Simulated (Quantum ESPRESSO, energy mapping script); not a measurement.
# MnS (Browneite): exchange couplings from total energies

Wanted: the magnetic order of MnS (Browneite), its couplings and an estimate of its ordering temperature, by PBE+U (1 eV), QE, GBRV.

Method: PBE with U = 1 eV on Mn d, ortho-atomic projectors; plane waves, U on orthogonalised atomic orbitals unless named otherwise, collinear spin, no spin–orbit coupling, in Quantum ESPRESSO 7.5.

**1. Set-up**

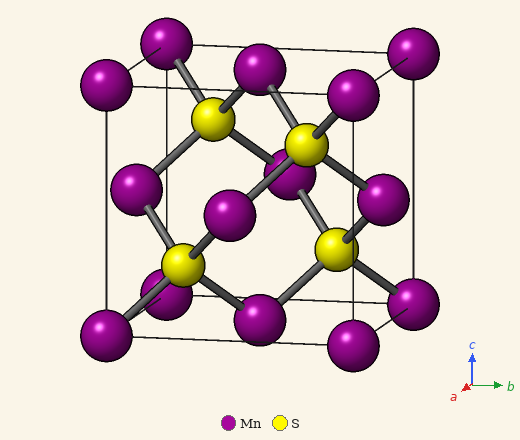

Start, viewed slightly off an axis; manganese purple, sulfur yellow. This picture shows the conventional cell, with its axes. Bonds to atoms that aren't drawn are left out. Some periodic images of atoms are drawn too.

As a file:

```cif
data_structure
_symmetry_space_group_name_H-M 'F-43m'
_symmetry_Int_Tables_number 216
_cell_length_a 5.6000
_cell_length_b 5.6000
_cell_length_c 5.6000
_cell_angle_alpha 90.000
_cell_angle_beta 90.000
_cell_angle_gamma 90.000
_cell_volume 175.62
loop_
_atom_site_label
_atom_site_type_symbol
_atom_site_symmetry_multiplicity
_atom_site_Wyckoff_symbol
_atom_site_fract_x
_atom_site_fract_y
_atom_site_fract_z
_atom_site_occupancy
Mn1 Mn 4 a 0.00000 0.00000 0.00000 1
S1 S 4 d 0.25000 0.25000 0.75000 1
```

The U corrects the self-interaction that lets semilocal functionals spread d and f electrons too far. Its value here is typed, not computed. These runs use Quantum ESPRESSO.

**2. Order 1: parallel, cell A of 4 atoms**

Each cell gets its own parallel run on the same mesh, so that most of the mesh error cancels in the differences.

The potential files are GBRV's for PBE; pw.x takes the functional from them.

Contents of pw.in:

```
&control
  calculation = 'scf'
  prefix = 'pw'
  outdir = './tmp/'
  pseudo_dir = './pseudo/'
  verbosity = 'low'
/
&system
  ibrav = 0
  nat = 4
  ntyp = 2
  ecutwfc = 45
  ecutrho = 360
  nbnd = 38
  occupations = 'smearing'
  smearing = 'fd'
  degauss = 0.00367493
  nspin = 2
  starting_magnetization(1) = 0.3000
/
&electrons
  conv_thr = 1.0e-08
  electron_maxstep = 120
  mixing_beta = 0.3
  mixing_mode = 'plain'
/
ATOMIC_SPECIES
  Mn 54.9380 Mn.upf
  S 32.0600 S.upf
CELL_PARAMETERS angstrom
  0.00000000 -2.80000000 -2.80000000
  0.00000000 2.80000000 -2.80000000
  5.60000000 0.00000000 0.00000000
ATOMIC_POSITIONS crystal
  Mn 0.50000000 0.50000000 0.50000000
  Mn 0.00000000 0.00000000 0.00000000
  S 0.00000000 0.50000000 0.75000000
  S 0.50000000 0.00000000 0.25000000
K_POINTS automatic
  5 5 4 0 0 0
HUBBARD {ortho-atomic}
U Mn-3d 1
```

Launch:

```
> OMP_NUM_THREADS=1 mpirun -n 4 pw.x -nk 4 -in pw.in > pw.out
```

Output:

```text
Program PWSCF v.7.5 starts
[...]
unit-cell volume          =     592.5578 (a.u.)^3
     number of atoms/cell      =            4
[...]
number of electrons       =        42.00
     number of Kohn-Sham states=           38
     kinetic-energy cutoff     =      45.0000  Ry
     charge density cutoff     =     360.0000  Ry
     scf convergence threshold =      1.0E-08
[...]
Exchange-correlation=  SLA  PW   PBX  PBC
[...]
Hubbard projectors: ortho-atomic
     Hubbard parameters of DFT+U (Dudarev formulation) in eV:
[...]
atomic species   magnetization
[...]
8 Sym. Ops. (no inversion) found
[...]
number of k points=    18  Fermi-Dirac smearing, width (Ry)=  0.0037
[...]
Number of occupied Hubbard levels =   10.0000
     Atomic wfc used for Hubbard projectors are orthogonalized
[...]
iteration #  1     ecut=    45.00 Ry     beta= 0.30
[...]
Number of occupied Hubbard levels =    9.8387
     total energy              =    -470.43503523 Ry
     estimated scf accuracy    <       1.25412688 Ry
     total magnetization       =     9.73 Bohr mag/cell
     absolute magnetization    =     9.73 Bohr mag/cell
     iteration #  2     ecut=    45.00 Ry     beta= 0.30
[...]
total energy              =    -470.71208315 Ry
     estimated scf accuracy    <       0.04569425 Ry
     total magnetization       =     9.94 Bohr mag/cell
     absolute magnetization    =     9.94 Bohr mag/cell
     iteration #  3     ecut=    45.00 Ry     beta= 0.30
[...]
total energy              =    -470.72682334 Ry
     estimated scf accuracy    <       0.02041709 Ry
     total magnetization       =     9.97 Bohr mag/cell
     absolute magnetization    =     9.97 Bohr mag/cell
     iteration #  4     ecut=    45.00 Ry     beta= 0.30
[...]
total energy              =    -470.72885067 Ry
     estimated scf accuracy    <       0.00428057 Ry
     total magnetization       =     9.99 Bohr mag/cell
     absolute magnetization    =     9.99 Bohr mag/cell
     iteration #  5     ecut=    45.00 Ry     beta= 0.30
[...]
total energy              =    -470.72877932 Ry
     estimated scf accuracy    <       0.00101469 Ry
     total magnetization       =     9.99 Bohr mag/cell
     absolute magnetization    =     9.99 Bohr mag/cell
     iteration #  6     ecut=    45.00 Ry     beta= 0.30
[...]
total energy              =    -470.72896124 Ry
     estimated scf accuracy    <       0.00002509 Ry
     total magnetization       =     9.99 Bohr mag/cell
     absolute magnetization    =     9.99 Bohr mag/cell
     iteration #  7     ecut=    45.00 Ry     beta= 0.30
[...]
total energy              =    -470.72897930 Ry
     estimated scf accuracy    <       0.00000686 Ry
     total magnetization       =     9.99 Bohr mag/cell
     absolute magnetization    =     9.99 Bohr mag/cell
     iteration #  8     ecut=    45.00 Ry     beta= 0.30
[...]
total energy              =    -470.72898189 Ry
     estimated scf accuracy    <       0.00000188 Ry
     total magnetization       =     9.99 Bohr mag/cell
     absolute magnetization    =     9.99 Bohr mag/cell
     iteration #  9     ecut=    45.00 Ry     beta= 0.30
[...]
total energy              =    -470.72898227 Ry
     estimated scf accuracy    <       0.00000020 Ry
     total magnetization       =     9.99 Bohr mag/cell
     absolute magnetization    =     9.99 Bohr mag/cell
     iteration # 10     ecut=    45.00 Ry     beta= 0.30
[...]
total energy              =    -470.72898243 Ry
     estimated scf accuracy    <       0.00000011 Ry
     total magnetization       =     9.99 Bohr mag/cell
     absolute magnetization    =     9.99 Bohr mag/cell
     iteration # 11     ecut=    45.00 Ry     beta= 0.30
[...]
Magnetic moment per site  (integrated on atomic sphere of radius R)
     atom   1 (R=0.253)  charge= 12.9298  magn=  4.2501
     atom   2 (R=0.253)  charge= 12.9304  magn=  4.2504
     atom   3 (R=0.253)  charge=  4.2321  magn=  0.1123
     atom   4 (R=0.253)  charge=  4.2321  magn=  0.1123
     End of self-consistent calculation
     =================== HUBBARD OCCUPATIONS ===================
     ------------------------ ATOM    1 ------------------------
     Tr[ns(  1)] (up, down, total) =   4.93831  0.36109  5.29940
     Atomic magnetic moment for atom   1 =   4.57722
     SPIN  1
     eigenvalues:
       0.983  0.984  0.984  0.994  0.994
     eigenvectors (columns):
      -0.000 -0.000  0.000  0.500 -0.866
       0.000 -0.272  0.962 -0.000  0.000
       1.000  0.000 -0.000 -0.000 -0.000
      -0.000  0.000 -0.000 -0.866 -0.500
      -0.000  0.962  0.272  0.000  0.000
     occupation matrix ns (before diag.):
       0.994 -0.000  0.000  0.000  0.000
      -0.000  0.984 -0.000  0.000  0.000
       0.000 -0.000  0.983  0.000  0.000
       0.000  0.000  0.000  0.994 -0.000
[...]
SPIN  2
     eigenvalues:
[...]
eigenvectors (columns):
[...]
occupation matrix ns (before diag.):
[...]
------------------------ ATOM    2 ------------------------
     Tr[ns(  2)] (up, down, total) =   4.93831  0.36109  5.29940
     Atomic magnetic moment for atom   2 =   4.57722
     SPIN  1
     eigenvalues:
[...]
eigenvectors (columns):
[...]
occupation matrix ns (before diag.):
[...]
SPIN  2
     eigenvalues:
[...]
eigenvectors (columns):
[...]
occupation matrix ns (before diag.):
       0.031 -0.000 -0.000  0.000  0.000
      -0.000  0.099 -0.000  0.000  0.000
      -0.000 -0.000  0.099  0.000  0.000
       0.000  0.000  0.000  0.031 -0.000
       0.000  0.000  0.000 -0.000  0.099
     Number of occupied Hubbard levels =   10.5988
 ------ SPIN UP ------------
          k = 0.0000 0.0000 0.0000 (  2983 PWs)   bands (ev):
   -74.7286 -74.7284 -43.4651 -43.4629 -43.4629 -43.4618 -43.4615 -43.4615
    -6.3997  -5.5118   1.4460   2.2223   2.2223   2.2226   2.9603   2.9603
     3.6833   3.6834   3.7473   3.8921   4.3149   5.0216   5.0216   7.5236
     7.5236   7.5241   8.4025  10.1350  11.7394  13.2427  13.2427  13.2434
    16.5630  17.9864  17.9868  18.1304  18.1304  18.8264
          k = 0.1768 0.0000 0.0000 (  3015 PWs)   bands (ev):
   -74.7286 -74.7284 -43.4647 -43.4627 -43.4627 -43.4624 -43.4617 -43.4617
    -6.2808  -5.6539   1.5190   2.0696   2.2897   2.2897   2.7828   2.7828
     3.5505   3.6297   3.7134   3.8610   4.9160   5.4030   5.4030   6.7537
     7.1180   7.1180   9.4702  10.3065  11.8603  12.6888  13.7573  13.7573
    15.6791  16.3492  16.7357  16.7357  18.0797  18.6632
          k =-0.3536 0.0000-0.0000 (  2982 PWs)   bands (ev):
   -74.7285 -74.7285 -43.4635 -43.4635 -43.4622 -43.4622 -43.4622 -43.4622
    -5.9789  -5.9789   1.7549   1.7549   2.4904   2.4904   2.4904   2.4904
[...]
15.0327  15.0327  15.0327  15.0327  18.3384  18.3384
          k = 0.0000 0.1414-0.1414 (  2996 PWs)   bands (ev):
[...]
15.7281  16.3086  16.7789  17.0885  17.4843  19.0605
          k = 0.1768 0.1414-0.1414 (  3014 PWs)   bands (ev):
[...]
14.5406  15.5682  16.9177  17.2979  17.4788  18.5287
          k =-0.3536 0.1414-0.1414 (  3008 PWs)   bands (ev):
[...]
14.5071  14.5071  16.6538  16.6538  18.4863  18.4863
          k = 0.0000 0.2828-0.2828 (  3028 PWs)   bands (ev):
[...]
14.4122  14.8842  16.3857  17.5114  17.7473  18.8657
          k = 0.1768 0.2828-0.2828 (  3010 PWs)   bands (ev):
[...]
14.3336  14.7702  17.3640  18.1024  18.2806  18.5146
          k =-0.3536 0.2828-0.2828 (  3004 PWs)   bands (ev):
[...]
14.3154  14.3154  18.1465  18.1465  18.7895  18.7897
          k = 0.0000 0.0000-0.2828 (  3009 PWs)   bands (ev):
[...]
14.5333  14.9276  15.3488  18.2191  18.5228  20.1123
          k = 0.1768 0.0000-0.2828 (  3025 PWs)   bands (ev):
[...]
k =-0.3536 0.0000-0.2828 (  3034 PWs)   bands (ev):
[...]
k = 0.0000 0.1414-0.4243 (  3027 PWs)   bands (ev):
[...]
k = 0.1768 0.1414-0.4243 (  3028 PWs)   bands (ev):
[...]
k =-0.3536 0.1414-0.4243 (  3016 PWs)   bands (ev):
[...]
k = 0.0000 0.0000-0.5657 (  3048 PWs)   bands (ev):
[...]
k = 0.1768 0.0000-0.5657 (  3029 PWs)   bands (ev):
[...]
k =-0.3536 0.0000-0.5657 (  3028 PWs)   bands (ev):
[...]
------ SPIN DOWN ----------
          k = 0.0000 0.0000 0.0000 (  2983 PWs)   bands (ev):
[...]
k = 0.1768 0.0000 0.0000 (  3015 PWs)   bands (ev):
[...]
k =-0.3536 0.0000-0.0000 (  2982 PWs)   bands (ev):
[...]
k =-0.3536 0.1414-0.1414 (  3008 PWs)   bands (ev):
[...]
k =-0.3536 0.2828-0.2828 (  3004 PWs)   bands (ev):
[...]
k = 0.1768 0.0000-0.2828 (  3025 PWs)   bands (ev):
[...]
k =-0.3536 0.0000-0.2828 (  3034 PWs)   bands (ev):
[...]
k = 0.0000 0.1414-0.4243 (  3027 PWs)   bands (ev):
[...]
k = 0.1768 0.1414-0.4243 (  3028 PWs)   bands (ev):
[...]
15.8433  16.2314  18.0361  18.3959  19.6559  19.6890
          k =-0.3536 0.1414-0.4243 (  3016 PWs)   bands (ev):
[...]
15.7071  15.7071  18.6640  18.6640  19.5861  19.5861
          k = 0.0000 0.0000-0.5657 (  3048 PWs)   bands (ev):
[...]
17.3201  18.0959  18.0959  19.0489  19.5037  20.3048
          k = 0.1768 0.0000-0.5657 (  3029 PWs)   bands (ev):
[...]
9.6137   9.7423  12.5929  12.6627  13.8217  14.0808  15.5037  16.3585
    16.8623  17.3156  18.1837  18.3042  19.6939  20.2918
          k =-0.3536 0.0000-0.5657 (  3028 PWs)   bands (ev):
   -69.7499 -69.7499 -38.5962 -38.5962 -38.5951 -38.5951 -38.5939 -38.5939
    -5.2702  -5.2702   3.0338   3.0338   3.2876   3.2876   4.1728   4.1728
     7.9779   7.9779   8.5224   8.5224   9.0596   9.0596   9.4543   9.4543
     9.8923   9.8924  13.5245  13.5245  14.0949  14.0949  14.8674  14.8674
    16.3493  16.3494  18.6166  18.6168  19.5846  19.5847
     the Fermi energy is     7.6127 ev
!    total energy              =    -470.72898254 Ry
     estimated scf accuracy    <          1.7E-09 Ry
     smearing contrib. (-TS)   =      -0.00014105 Ry
     internal energy E=F+TS    =    -470.72884149 Ry
     The total energy is F=E-TS. E is the sum of the following terms:
     one-electron contribution =    -315.84262602 Ry
     hartree contribution      =     168.93176760 Ry
     xc contribution           =     -70.40905836 Ry
     ewald contribution        =    -253.43760863 Ry
     Hubbard energy            =       0.02868392 Ry
     total magnetization       =     9.99 Bohr mag/cell
     absolute magnetization    =     9.99 Bohr mag/cell
     convergence has been achieved in  11 iterations
=------------------------------------------------------------------------------=
   JOB DONE.
=------------------------------------------------------------------------------=
```

It took 23 s on 4 MPI ranks of Arm Neoverse V1, shared host; peak memory 0.46 GiB.

Spin moment in the sphere by atom:

| atom | spin moment in the sphere (μB) |
| --- | --- |
| Mn1 | 4.25 |
| Mn2 | 4.25 |
| S3 | 0.11 |
| S4 | 0.11 |

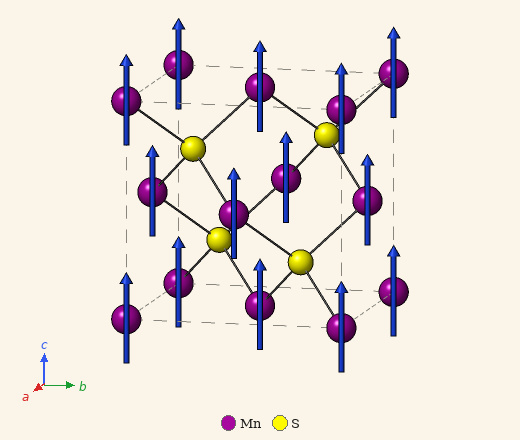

Spin moment in the sphere as arrows, the longest 4.25 μB. Up and down stand for the sign. Arrows give size and sign along the axis of quantisation, drawn up and down the page. Bonds to atoms that aren't drawn are left out. Some periodic images of atoms are drawn too.

The run ends ferromagnetic.

**3. Run 2 (compensated +−; cell A, 4 atoms)**

This order reverses 8 of the 12 neighbours at 3.96 Å, 0 of the 6 neighbours at 5.60 Å and 16 of the 24 neighbours at 6.86 Å, counted for an average magnetic atom.

pw.in: that of step 2 with these lines changed.

```diff
@@ -10,6 +10,6 @@
   nat = 4
-  ntyp = 2
+  ntyp = 3
   ecutwfc = 45
   ecutrho = 360
-  nbnd = 38
+  nbnd = 33
   occupations = 'smearing'
@@ -19,2 +19,3 @@
   starting_magnetization(1) = 0.3000
+  starting_magnetization(2) = -0.3000
 /
@@ -27,3 +28,4 @@
 ATOMIC_SPECIES
-  Mn 54.9380 Mn.upf
+  Mn1 54.9380 Mn.upf
+  Mn2 54.9380 Mn.upf
   S 32.0600 S.upf
@@ -34,4 +36,4 @@
 ATOMIC_POSITIONS crystal
-  Mn 0.50000000 0.50000000 0.50000000
-  Mn 0.00000000 0.00000000 0.00000000
+  Mn1 0.50000000 0.50000000 0.50000000
+  Mn2 0.00000000 0.00000000 0.00000000
   S 0.00000000 0.50000000 0.75000000
@@ -41,2 +43,3 @@
 HUBBARD {ortho-atomic}
-U Mn-3d 1
+U Mn1-3d 1
+U Mn2-3d 1
```

Output:

```text
[banner, memory and clock lines left out]
Program PWSCF v.7.5 starts
[...]
unit-cell volume          =     592.5578 (a.u.)^3
     number of atoms/cell      =            4
[...]
number of electrons       =        42.00
     number of Kohn-Sham states=           33
     kinetic-energy cutoff     =      45.0000  Ry
     charge density cutoff     =     360.0000  Ry
     scf convergence threshold =      1.0E-08
[...]
Exchange-correlation=  SLA  PW   PBX  PBC
[...]
Hubbard projectors: ortho-atomic
     Hubbard parameters of DFT+U (Dudarev formulation) in eV:
[...]
atomic species   magnetization
[...]
8 Sym. Ops. (no inversion) found
[...]
number of k points=    18  Fermi-Dirac smearing, width (Ry)=  0.0037
[...]
Number of occupied Hubbard levels =   10.0000
     Atomic wfc used for Hubbard projectors are orthogonalized
[...]
iteration #  1     ecut=    45.00 Ry     beta= 0.30
[...]
Number of occupied Hubbard levels =    9.8761
     total energy              =    -470.45510178 Ry
     estimated scf accuracy    <       1.29187224 Ry
     total magnetization       =     0.00 Bohr mag/cell
     absolute magnetization    =     9.04 Bohr mag/cell
     iteration #  2     ecut=    45.00 Ry     beta= 0.30
[...]
total energy              =    -470.74359926 Ry
     estimated scf accuracy    <       0.04748588 Ry
     total magnetization       =     0.00 Bohr mag/cell
     absolute magnetization    =     9.10 Bohr mag/cell
     iteration #  3     ecut=    45.00 Ry     beta= 0.30
[...]
total energy              =    -470.75858964 Ry
     estimated scf accuracy    <       0.02082955 Ry
     total magnetization       =    -0.00 Bohr mag/cell
     absolute magnetization    =     9.16 Bohr mag/cell
[...]
total energy              =    -470.76173852 Ry
[...]
iteration # 12     ecut=    45.00 Ry     beta= 0.30
[...]
total energy              =    -470.76173855 Ry
     estimated scf accuracy    <       0.00000005 Ry
     total magnetization       =     0.00 Bohr mag/cell
     absolute magnetization    =     9.25 Bohr mag/cell
     iteration # 13     ecut=    45.00 Ry     beta= 0.30
[...]
Magnetic moment per site  (integrated on atomic sphere of radius R)
     atom   1 (R=0.253)  charge= 12.9410  magn=  4.0970
     atom   2 (R=0.253)  charge= 12.9416  magn= -4.0972
     atom   3 (R=0.253)  charge=  4.2149  magn= -0.0000
[...]
eigenvectors (columns):
[...]
occupation matrix ns (before diag.):
[...]
------------------------ ATOM    2 ------------------------
     Tr[ns(  2)] (up, down, total) =   0.46448  4.90269  5.36717
     Atomic magnetic moment for atom   2 =  -4.43821
     SPIN  1
     eigenvalues:
[...]
eigenvectors (columns):
[...]
occupation matrix ns (before diag.):
[...]
SPIN  2
     eigenvalues:
[...]
eigenvectors (columns):
[...]
occupation matrix ns (before diag.):
[...]
-0.001  0.000  0.000  0.992 -0.000
       0.000  0.000  0.000 -0.000  0.975
     Number of occupied Hubbard levels =   10.7343
 ------ SPIN UP ------------
          k = 0.0000 0.0000 0.0000 (  2983 PWs)   bands (ev):
   -74.6015 -69.7860 -43.3529 -43.3283 -43.3283 -38.6322 -38.6322 -38.6229
    -6.3248  -5.4557   1.8401   2.6358   2.6358   2.7920   3.9107   3.9857
     3.9857   4.1763   5.7002   6.2679   6.2679   8.5050   8.9299   8.9647
[...]
16.8574
          k = 0.1768 0.0000 0.0000 (  3015 PWs)   bands (ev):
[...]
16.0636
          k =-0.3536 0.0000-0.0000 (  2982 PWs)   bands (ev):
[...]
15.7879
          k = 0.0000 0.1414-0.1414 (  2996 PWs)   bands (ev):
[...]
k = 0.1768 0.1414-0.1414 (  3014 PWs)   bands (ev):
[...]
k =-0.3536 0.1414-0.1414 (  3008 PWs)   bands (ev):
[...]
k = 0.0000 0.2828-0.2828 (  3028 PWs)   bands (ev):
[...]
k =-0.3536 0.2828-0.2828 (  3004 PWs)   bands (ev):
[...]
------ SPIN DOWN ----------
          k = 0.0000 0.0000 0.0000 (  2983 PWs)   bands (ev):
[...]
k = 0.1768 0.0000 0.0000 (  3015 PWs)   bands (ev):
[...]
k =-0.3536 0.1414-0.4243 (  3016 PWs)   bands (ev):
[...]
k = 0.0000 0.0000-0.5657 (  3048 PWs)   bands (ev):
[...]
k = 0.1768 0.0000-0.5657 (  3029 PWs)   bands (ev):
[...]
16.4060
          k =-0.3536 0.0000-0.5657 (  3028 PWs)   bands (ev):
[...]
3.8779   4.3033   4.6661   4.9456   5.1543   8.5154   8.5268   9.0560
     9.0744   9.3814  12.6984  12.8284  12.9573  13.8926  14.1099  14.6573
    15.8595
     the Fermi energy is     7.3350 ev
!    total energy              =    -470.76173858 Ry
     estimated scf accuracy    <          9.6E-10 Ry
     smearing contrib. (-TS)   =      -0.00000000 Ry
     internal energy E=F+TS    =    -470.76173858 Ry
     The total energy is F=E-TS. E is the sum of the following terms:
     one-electron contribution =    -315.99904056 Ry
     hartree contribution      =     168.96923355 Ry
     xc contribution           =     -70.33177509 Ry
     ewald contribution        =    -253.43760863 Ry
     Hubbard energy            =       0.03745215 Ry
     total magnetization       =     0.00 Bohr mag/cell
     absolute magnetization    =     9.25 Bohr mag/cell
     convergence has been achieved in  13 iterations
```

Wall time 26 s (4 MPI ranks); peak memory 0.63 GiB.

Spin moment in the sphere by atom:

| atom | spin moment in the sphere (μB) |
| --- | --- |
| Mn1 | 4.10 |
| Mn2 | -4.10 |
| S3 | 0.00 |
| S4 | 0.00 |

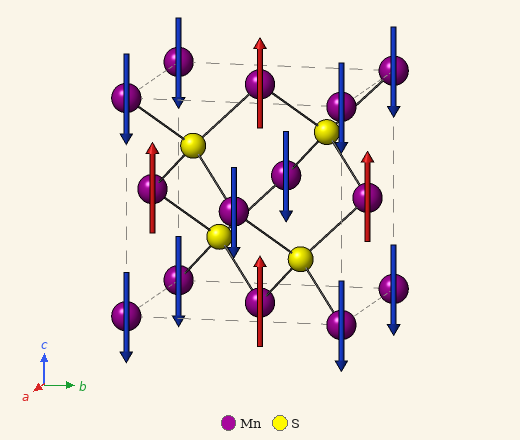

Spin moment in the sphere as arrows, the longest 4.10 μB. Up and down stand for the sign. Arrows give size and sign along the axis of quantisation, drawn up and down the page. The two directions have two colours. Bonds to atoms that aren't drawn are left out. Some periodic images of atoms are drawn too.

The run ends antiferromagnetic, 223.31 meV a magnetic atom below the parallel order of its cell.

(Part 1 of 3 ends here.)

[Logs and program files are shortened in this print: banners, set-up blocks, solver, clock and traceback lines can be left out without a mark of their own.]

[Logs are printed without paths, hosts, clocks, repeated set-up lines and the standing remarks that a program may print on its own settings, such as how far it seeks lower states.]

[Hosts, paths, dates, database ids (printed as entryN), source tags and the programs' standing remarks are cut or masked in the printed files.]

[Where a cell is said to come from a database of computed structures, the database is the Materials Project.]
